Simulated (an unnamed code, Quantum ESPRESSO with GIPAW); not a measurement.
**SiO2: relaxing the structure ahead of an NMR calculation**

Shieldings are sensitive to bond lengths. How much do they change when the atoms of SiO2 are relaxed?

Method: DFT, PBEsol, plane-wave PAW (pslibrary 1.0.0 recipes), relaxation, in Quantum ESPRESSO with GIPAW 8.0dev (patched build).

## Step 1: The structure

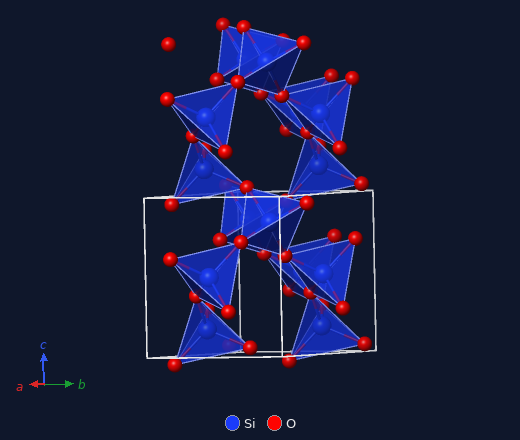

The cell as given, slightly off an axis (silicon blue, oxygen red). 1×1×2 cells are drawn. This picture shows the conventional cell, with its axes. Bonds to atoms that aren't drawn are left out. Some periodic images of atoms are drawn too.

Coordinates:

```cif
data_structure
_symmetry_space_group_name_H-M 'P 1'
_symmetry_Int_Tables_number 1
_cell_length_a 4.9163
_cell_length_b 4.9163
_cell_length_c 5.4070
_cell_angle_alpha 90.000
_cell_angle_beta 90.000
_cell_angle_gamma 60.010
_cell_volume 113.19
loop_
_atom_site_label
_atom_site_type_symbol
_atom_site_fract_x
_atom_site_fract_y
_atom_site_fract_z
_atom_site_occupancy
Si1 Si 0.00000 0.52990 0.83330 1
Si2 Si 0.52995 0.47005 0.50000 1
Si3 Si 0.47010 0.00000 0.16670 1
O4 O 0.73210 0.85400 0.95070 1
O5 O 0.41390 0.73290 0.28530 1
O6 O 0.14600 0.26790 0.04930 1
O7 O 0.58630 0.14640 0.38070 1
O8 O 0.85360 0.41370 0.61930 1
O9 O 0.26710 0.58610 0.71470 1
```

## Step 2: Relaxing the atoms

The atoms that the input leaves free are moved downhill until their forces fall under the threshold; the cell stays fixed.

File relax.in:

```
&control
  calculation = 'relax'
  prefix = 'x'
  outdir = './tmp/'
  pseudo_dir = './'
  nstep = 50
  forc_conv_thr = 6.0d-04
  etot_conv_thr = 1.0d-05
/
&system
  ibrav = 0
  nat = 9
  ntyp = 2
  ecutwfc = 50
  ecutrho = 330
  nbnd = 24
/
&electrons
  conv_thr = 1.0d-08
  mixing_beta = 0.7
  electron_maxstep = 100
/
&ions
/
ATOMIC_SPECIES
  Si 28.085 Si.pbesol-n-kjpaw_psl.1.0.0-gipaw.UPF
  O 15.999 O.pbesol-n-kjpaw_psl.1.0.0-gipaw.UPF
CELL_PARAMETERS angstrom
  4.25738169 -2.45850134 0.00000000
  4.25738169 2.45850134 0.00000000
  0.00000000 0.00000000 5.40700000
ATOMIC_POSITIONS crystal
  Si 0.00000000 0.52990000 0.83330000
  Si 0.52995000 0.47005000 0.50000000
  Si 0.47010000 0.00000000 0.16670000
  O 0.73210000 0.85400000 0.95070000
  O 0.41390000 0.73290000 0.28530000
  O 0.14600000 0.26790000 0.04930000
  O 0.58630000 0.14640000 0.38070000
  O 0.85360000 0.41370000 0.61930000
  O 0.26710000 0.58610000 0.71470000
K_POINTS automatic
  3 3 3 0 0 0
```

Launch:

```bash
$ mpirun -np 4 pw.x -nk 4 -in relax.in > relax.out
```

The log of the run:

```text
using ibrav=0 with symmetry is DISCOURAGED, use correct ibrav instead

     bravais-lattice index     =            0
     lattice parameter (alat)  =       9.2904  a.u.
     unit-cell volume          =     763.8288 (a.u.)^3
     number of atoms/cell      =            9
     number of atomic types    =            2
     number of electrons       =        48.00
     number of Kohn-Sham states=           24
     kinetic-energy cutoff     =      50.0000  Ry
     charge density cutoff     =     330.0000  Ry
     scf convergence threshold =      1.0E-08
     mixing beta               =       0.7000
     number of iterations used =            8  plain     mixing
     energy convergence thresh.=      1.0E-05
     force convergence thresh. =      6.0E-04
     Exchange-correlation= SLA-PW-PSX-PSC
                           (   1   4  10   8   0   0   0)
     nstep                     =           50

     celldm(1)=   9.290369  celldm(2)=   0.000000  celldm(3)=   0.000000
     celldm(4)=   0.000000  celldm(5)=   0.000000  celldm(6)=   0.000000

     crystal axes: (cart. coord. in units of alat)
               a(1) = (   0.865981  -0.500076   0.000000 )
               a(2) = (   0.865981   0.500076   0.000000 )
               a(3) = (   0.000000   0.000000   1.099822 )

     reciprocal axes: (cart. coord. in units 2 pi/alat)
               b(1) = (  0.577380 -0.999847  0.000000 )
               b(2) = (  0.577380  0.999847 -0.000000 )
               b(3) = ( -0.000000  0.000000  0.909238 )

     PseudoPot. # 1 for Si read from file:
     ./Si.pbesol-n-kjpaw_psl.1.0.0-gipaw.UPF

     PseudoPot. # 2 for O  read from file:
     ./O.pbesol-n-kjpaw_psl.1.0.0-gipaw.UPF

     atomic species   valence    mass     pseudopotential
     Si                4.00    28.08500     Si( 1.00)
     O                 6.00    15.99900     O ( 1.00)

      2 Sym. Ops. (no inversion) found

   Cartesian axes

     site n.     atom                  positions (alat units)
         1        Si     tau(   1) = (   0.4588835   0.2649905   0.9164814  )
         2        Si     tau(   2) = (   0.8659813  -0.0299546   0.5499109  )
         3        Si     tau(   3) = (   0.4070978  -0.2350859   0.1833403  )
         4        O      tau(   4) = (   1.3735329   0.0609593   1.0456005  )
         5        O      tau(   5) = (   0.9931073   0.1595244   0.3137791  )
         6        O      tau(   6) = (   0.3584297   0.0609593   0.0542212  )
         7        O      tau(   7) = (   0.6345045  -0.2199836   0.4187021  )
         8        O      tau(   8) = (   1.0974581  -0.2199836   0.6811196  )
         9        O      tau(   9) = (   0.7388552   0.1595244   0.7860426  )

     number of k points=    10
                       cart. coord. in units 2pi/alat
        k(    1) = (   0.0000000   0.0000000   0.0000000), wk =   0.0740741
        k(    2) = (   0.0000000   0.0000000   0.3030794), wk =   0.1481481
        k(    3) = (   0.1924599   0.3332824   0.0000000), wk =   0.2962963
        k(    4) = (   0.1924599   0.3332824   0.3030794), wk =   0.2962963
        k(    5) = (   0.3849198  -0.0000000   0.0000000), wk =   0.1481481
        k(    6) = (   0.3849198  -0.0000000   0.3030794), wk =   0.1481481
        k(    7) = (   0.0000000  -0.6665648   0.0000000), wk =   0.1481481
        k(    8) = (   0.0000000  -0.6665648   0.3030794), wk =   0.2962963
        k(    9) = (  -0.1924599  -0.3332824   0.3030794), wk =   0.2962963
        k(   10) = (  -0.3849198   0.0000000   0.3030794), wk =   0.1481481

     Dense  grid:    77211 G-vectors     FFT dimensions: (  54,  54,  60)

     Smooth grid:    36429 G-vectors     FFT dimensions: (  45,  45,  45)

     Check: negative core charge=   -0.000003

     Initial potential from superposition of free atoms

     starting charge      47.9984, renormalised to      48.0000
     Starting wfcs are   36 randomized atomic wfcs

     Self-consistent Calculation

     iteration #  1     ecut=    50.00 Ry     beta= 0.70
     Davidson diagonalization with overlap
     ethr =  1.00E-02,  avg # of iterations =  2.0

     total energy              =    -382.88282032 Ry
     estimated scf accuracy    <       2.80742389 Ry

     iteration #  2     ecut=    50.00 Ry     beta= 0.70
     Davidson diagonalization with overlap
     ethr =  5.85E-03,  avg # of iterations =  6.3

     total energy              =    -384.66409905 Ry
     estimated scf accuracy    <       1.15125844 Ry

     iteration #  3     ecut=    50.00 Ry     beta= 0.70
     Davidson diagonalization with overlap
     ethr =  2.40E-03,  avg # of iterations =  2.2

     total energy              =    -384.61573870 Ry
     estimated scf accuracy    <       0.31245744 Ry

     iteration #  4     ecut=    50.00 Ry     beta= 0.70
     Davidson diagonalization with overlap
     ethr =  6.51E-04,  avg # of iterations =  6.0

     total energy              =    -384.84586729 Ry
     estimated scf accuracy    <       0.08208873 Ry

     iteration #  5     ecut=    50.00 Ry     beta= 0.70
     Davidson diagonalization with overlap
     ethr =  1.71E-04,  avg # of iterations =  4.6

     total energy              =    -384.88363966 Ry
     estimated scf accuracy    <       0.01545642 Ry

     iteration #  6     ecut=    50.00 Ry     beta= 0.70
     Davidson diagonalization with overlap
[...]
Diagonalizing with lowered threshold

[...]
End of self-consistent calculation
     [one-electron energies left out]

!    total energy              =    -384.88977906 Ry
     total all-electron energy =     -2638.210011 Ry
[...]
The total energy is the sum of the following terms:
     one-electron contribution =     -98.84652680 Ry
     hartree contribution      =      76.54203464 Ry
     xc contribution           =     -63.59377165 Ry
     ewald contribution        =    -140.30739427 Ry
     one-center paw contrib.   =    -158.68412098 Ry

     convergence has been achieved in   6 iterations

     Forces acting on atoms (cartesian axes, Ry/au):

[...]
Total force =     0.002076     Total SCF correction =     0.000025
     Energy error            =      1.1E-05 Ry
     Gradient error          =      8.4E-04 Ry/Bohr

     number of scf cycles    =  10
     number of bfgs steps    =   9

     energy             old  =    -384.8897682647 Ry
     energy             new  =    -384.8897790560 Ry

     CASE: energy            _new < energy            _old

     new trust radius        =       0.0021248361 bohr
     new conv_thr            =       0.0000000001 Ry

ATOMIC_POSITIONS (crystal)
[...]
XML data file
     NEW-OLD atomic charge density approx. for the potential

     Check: negative core charge=   -0.000003

     Self-consistent Calculation

[...]
Threshold (ethr) on eigenvalues was too large:
     Diagonalizing with lowered threshold

[...]
End of self-consistent calculation
     [one-electron energies left out]

!    total energy              =    -384.88978484 Ry
     total all-electron energy =     -2638.210017 Ry
[...]
The total energy is the sum of the following terms:
     one-electron contribution =     -98.85227622 Ry
     hartree contribution      =      76.54500661 Ry
     xc contribution           =     -63.59359616 Ry
     ewald contribution        =    -140.30478363 Ry
     one-center paw contrib.   =    -158.68413543 Ry

     convergence has been achieved in   6 iterations

     Forces acting on atoms (cartesian axes, Ry/au):

[...]
Total force =     0.001575     Total SCF correction =     0.000008
     Energy error            =      5.8E-06 Ry
     Gradient error          =      6.9E-04 Ry/Bohr

     number of scf cycles    =  11
     number of bfgs steps    =  10

     energy             old  =    -384.8897790560 Ry
     energy             new  =    -384.8897848372 Ry

     CASE: energy            _new < energy            _old

     new trust radius        =       0.0014463823 bohr
     new conv_thr            =            1.0E-10 Ry

ATOMIC_POSITIONS (crystal)
[...]
XML data file
     NEW-OLD atomic charge density approx. for the potential

     Check: negative core charge=   -0.000003

     Self-consistent Calculation

[...]
Threshold (ethr) on eigenvalues was too large:
     Diagonalizing with lowered threshold

[...]
total energy              =    -384.88978660 Ry
[...]
iteration #  2     ecut=    50.00 Ry     beta= 0.70
     Davidson diagonalization with overlap
     ethr =  3.54E-09,  avg # of iterations =  2.0

     total energy              =    -384.88978684 Ry
     estimated scf accuracy    <       0.00000004 Ry

     iteration #  3     ecut=    50.00 Ry     beta= 0.70
     Davidson diagonalization with overlap
     ethr =  9.12E-11,  avg # of iterations =  9.3

     total energy              =    -384.88978694 Ry
     estimated scf accuracy    <       0.00000006 Ry

     iteration #  4     ecut=    50.00 Ry     beta= 0.70
     Davidson diagonalization with overlap
     ethr =  9.12E-11,  avg # of iterations =  2.2

     total energy              =    -384.88978695 Ry
     estimated scf accuracy    <          1.6E-09 Ry

     iteration #  5     ecut=    50.00 Ry     beta= 0.70
     Davidson diagonalization with overlap
     ethr =  3.32E-12,  avg # of iterations = 10.4

     total energy              =    -384.88978696 Ry
     estimated scf accuracy    <          3.6E-09 Ry

     iteration #  6     ecut=    50.00 Ry     beta= 0.70
     Davidson diagonalization with overlap
     ethr =  3.32E-12,  avg # of iterations =  5.0

     End of self-consistent calculation
     [one-electron energies left out]

!    total energy              =    -384.88978696 Ry
     total all-electron energy =     -2638.210019 Ry
     estimated scf accuracy    <          6.0E-11 Ry

     The total energy is the sum of the following terms:
     one-electron contribution =     -98.82794181 Ry
     hartree contribution      =      76.53317137 Ry
     xc contribution           =     -63.59235690 Ry
     ewald contribution        =    -140.31855530 Ry
     one-center paw contrib.   =    -158.68410432 Ry

     convergence has been achieved in   6 iterations

     Forces acting on atoms (cartesian axes, Ry/au):

[...]
atom    5 type  2   force =     0.00000001    0.00015175   -0.00016791
     atom    6 type  2   force =    -0.00019518   -0.00017105    0.00008180
     atom    7 type  2   force =    -0.00013015   -0.00010776   -0.00001735
     atom    8 type  2   force =     0.00013015   -0.00010776    0.00001735
     atom    9 type  2   force =    -0.00000001    0.00015175    0.00016791

     Total force =     0.000665     Total SCF correction =     0.000017
     Energy error            =      2.1E-06 Ry
     Gradient error          =      2.3E-04 Ry/Bohr

     bfgs converged in  12 scf cycles and  11 bfgs steps
     (criteria: energy <  1.0E-05 Ry, force <  6.0E-04 Ry/Bohr)

     End of BFGS Geometry Optimization

     Final energy             =    -384.8897869591 Ry

     File ./tmp/x.bfgs deleted, as requested
Begin final coordinates

ATOMIC_POSITIONS (crystal)
[...]
O                0.4112700798        0.7273589061        0.2809808613
O                0.1382479278        0.2732676739        0.0527576376
O                0.5889813544        0.1384982417        0.3856083286
O                0.8615017583        0.4110186456        0.6143916714
O                0.2726410939        0.5887299202        0.7190191387
End final coordinates

     XML data file, charge density, pseudopotentials, collected wavefunctions

   JOB DONE.
```

Wall time 4.1 min (4 MPI ranks of Arm Neoverse V1, shared host); peak memory 0.66 GiB; 17 min of CPU time.

Relaxation path:

| step | energy less that of the first step (eV) | largest force (eV/Å) |
| --- | --- | --- |
| 1 | 0.0000 | 0.3354 |
| 2 | -0.0083 | 0.2617 |
| 3 | -0.0180 | 0.1866 |
| 4 | -0.0232 | 0.1017 |
| 5 | -0.0243 | 0.0862 |
| 6 | -0.0257 | 0.0983 |
| 7 | -0.0273 | 0.0818 |
| 8 | -0.0286 | 0.0411 |
| 9 | -0.0288 | 0.0272 |
| 10 | -0.0290 | 0.0234 |
| 11 | -0.0291 | 0.0223 |
| 12 | -0.0291 | 0.0070 |

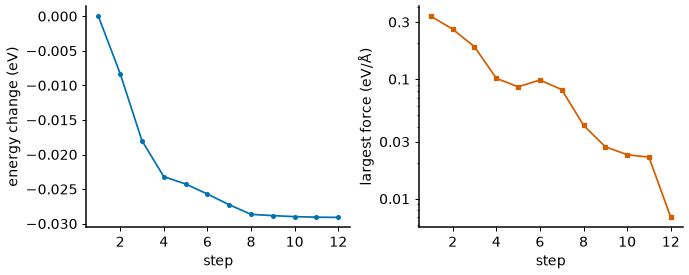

Energy and largest force along the relaxation.

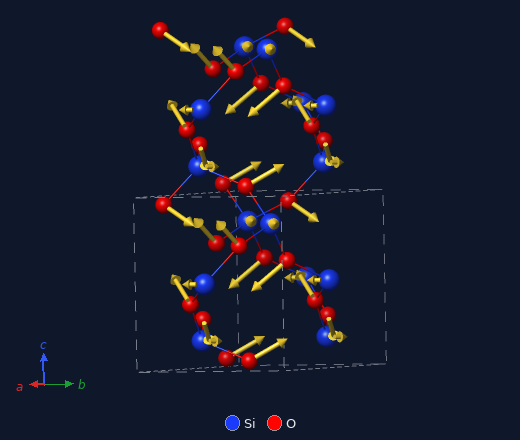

Displacements in the relaxation, exaggerated; the longest in the cell stands for 0.04 Å. Bonds to atoms that aren't drawn are left out. 1×1×2 conventional cells are drawn. Some periodic images of atoms are drawn too.

The atoms that moved most (Å):

| atom | dx | dy | dz | length |
| --- | --- | --- | --- | --- |
| O7 | -0.022 | -0.026 | 0.027 | 0.043 |
| O8 | 0.022 | -0.026 | -0.027 | 0.043 |
| O9 | 0.035 | -0.007 | 0.023 | 0.043 |
| O5 | -0.035 | -0.007 | -0.023 | 0.043 |
| O4 | 0.010 | 0.032 | -0.019 | 0.039 |
| O6 | -0.010 | 0.032 | 0.019 | 0.039 |
| Si3 | -0.014 | 0.009 | -0.001 | 0.016 |
| Si1 | 0.014 | 0.009 | 0.001 | 0.016 |

Final coordinates:

```
CELL_PARAMETERS angstrom
4.25738 -2.45850 0.00000
4.25738 2.45850 0.00000
0.00000 0.00000 5.40700
ATOMIC_POSITIONS crystal
Si 0.99982 0.53330 0.83339
Si 0.53316 0.46684 0.50000
Si 0.46670 0.00018 0.16661
O 0.72673 0.86175 0.94724
O 0.41127 0.72736 0.28098
O 0.13825 0.27327 0.05276
O 0.58898 0.13850 0.38561
O 0.86150 0.41102 0.61439
O 0.27264 0.58873 0.71902
```

The relaxation ends 3.2 meV an atom lower, with a largest force of 0.0070 eV/Å.

## Step 3: Shieldings on the relaxed structure

The current that a uniform magnetic field induces gives the shielding at each nucleus.

pw.x and gipaw.x (a patched development version of Quantum ESPRESSO), PBEsol, 55 Ry, mesh 4×4×3.

File nmr.in:

```
&inputgipaw
  job = 'nmr'
  prefix = 'x'
  tmp_dir = './tmp/'
  restart_mode = 'from_scratch'
  verbosity = 'low'
  q_gipaw = 0.01
  spline_ps = .true.
  conv_threshold = 1.0d-11
  use_nmr_macroscopic_shape = .false.
  pawproj(1) = .true.
  pawproj(2) = .true.
/
```

Launch:

```bash
$ mpirun -np 4 gipaw.x -in nmr.in > nmr.out
```

The log of the run:

```text
[banner, memory and clock lines left out]
[a note of our patched build left out]

     Parallelizing q-star over 1 images

     IMPORTANT: XC functional enforced from input :
     Exchange-correlation= PBESOL
                           (   1   4  10   8   0   0   0)
     Any further DFT definition will be discarded
     Please, verify this is what you really want

     Check: negative core charge=   -0.000003
[...]
alpha_pv=     38.5510 eV

     spline_ps is .false., expect some extrapolation errors

     q-space interpolation up to    66.00 Rydberg

     GIPAW job: nmr
     NMR macroscopic correction: no
[...]
Computing the magnetic susceptibility     isolve=0    ethr=  0.1000E-10
     Starting from scratch
     k-point #    1 of    17      pool #  1    cpu time:       1.1
[...]
End of magnetic susceptibility calculation

     f-sum rule (1st term):
           -45.2244         -0.0000          0.0000
            -0.0000        -45.2246         -0.0000
             0.0000         -0.0000        -45.2267

[...]
Si      1    anisotropy:     -5.74    eta:    0.5371
[...]
Atom  2  Si  pos: (  0.865981 -0.033169  0.549911)  Total sigma:         425.39
[...]
Si      2    anisotropy:     -5.80    eta:    0.5513
[...]
Atom  3  Si  pos: (  0.404310 -0.233291  0.183237)  Total sigma:         425.35
[...]
Atom  4  O   pos: (  1.375598  0.067520  1.041798)  Total sigma:         201.37
[...]
O       4    anisotropy:     71.96    eta:    0.1389
[...]
Atom  5  O   pos: (  0.986031  0.158069  0.309029)  Total sigma:         201.38
[...]
O       5    anisotropy:     72.04    eta:    0.1363
[...]
Atom  6  O   pos: (  0.356365  0.067520  0.058024)  Total sigma:         201.37
[...]
Atom  7  O   pos: (  0.629984 -0.225276  0.424100)  Total sigma:         201.33
[...]
O       7    anisotropy:     71.94    eta:    0.1381
[...]
Atom  8  O   pos: (  1.101979 -0.225276  0.675721)  Total sigma:         201.33
[...]
Atom  9  O   pos: (  0.745931  0.158069  0.790793)  Total sigma:         201.38
[...]
```

The job ended after 6.9 min (4 MPI ranks; peak memory 0.41 GiB; 28 min of CPU time).

Before and after:

| site | atom no. | mean bond before (Å) | after (Å) | σ_iso before (ppm) | after (ppm) |
| --- | --- | --- | --- | --- | --- |
| Si(1) | 1 | 1.609 | 1.621 | 427.5 | 425.4 |
| Si(2) | 2 | 1.611 | 1.621 | 427.8 | 425.4 |
| O(1) | 4 | 1.611 | 1.621 | 204.7 | 201.4 |
| O(2) | 5 | 1.609 | 1.621 | 205.0 | 201.4 |
| O(3) | 7 | 1.609 | 1.621 | 205.0 | 201.3 |

## Step 4: What came out

```json
{
  "σ_iso of Si(1)": "425.4 ppm",
  "σ_iso of Si(2)": "425.4 ppm",
  "σ_iso of O(1)": "201.4 ppm",
  "σ_iso of O(2)": "201.4 ppm",
  "σ_iso of O(3)": "201.3 ppm"
}
```

The largest change of shielding is -3.7 ppm, on O(3). The largest move of an atom is 0.043 Å in the cell's frame. In PBE checks against another PAW code, field gradients made this way came out (cores as stored) 4 to 9 % larger on O (three silicas and corundum) and 6 % smaller on Al (corundum alone). This build of gipaw.x prints that it is not audited and that its numbers are no references by themselves. The session's other runs are not shown; 0 of its 14 runs failed.

[Banner, clock, file and message-heading lines were taken out of the pw.x and gipaw.x logs.]

[Logs are printed without paths, hosts, clocks, repeated set-up lines and the standing remarks that a program may print on its own settings, such as how far it seeks lower states.]

[Hosts, paths, dates, database ids (printed as entryN), source tags and the programs' standing remarks are cut or masked in the printed files.]
